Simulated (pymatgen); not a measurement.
# Diffraction lines of SiP₂

SiP₂, cubic, space group Pa3̄ (No. 205); a = 5.681 Å. This is a computed pattern, not a measured one: kinematic X-ray intensities for Co Kα radiation (1.7903 Å) from 10° to 90°, with the atoms at rest and neutral spherical atoms. Lines under 0.5 % of the strongest are left out.

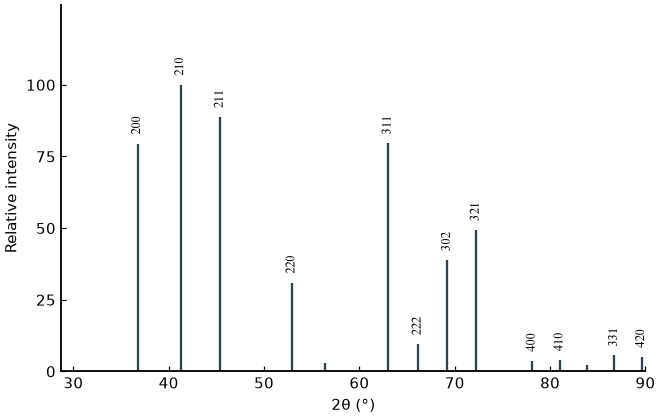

The strongest line is (210) at 2θ = 41.26°, which by Bragg's law belongs to a spacing of 2.541 Å. The next strongest, (211) at 45.41°, reaches 89 % of it. Seven lines reach a fifth of the strongest: (200), (210), (211), (220), (311), (302) and (321). Towards low angles the pattern ends with (200) at 36.74°, from planes 2.841 Å apart.

The nine strongest lines:

| 2θ (°) | d (Å) | hkl | planes | relative intensity |
| --- | --- | --- | --- | --- |
| 36.74 | 2.841 | 200 | 6 | 80 |
| 41.26 | 2.541 | 210 | 12 | 100 |
| 45.41 | 2.319 | 211 | 24 | 89 |
| 52.93 | 2.009 | 220 | 12 | 31 |
| 63.01 | 1.713 | 311 | 24 | 80 |
| 66.16 | 1.640 | 222 | 8 | 9 |
| 69.24 | 1.576 | 302 | 12 | 39 |
| 72.25 | 1.518 | 321 | 48 | 50 |
| 86.76 | 1.303 | 331 | 24 | 6 |

Run time: 2.3 s on 1 thread of Intel Xeon Platinum 8488C (Sapphire Rapids), shared host (pymatgen, X-ray powder pattern, SiP2).
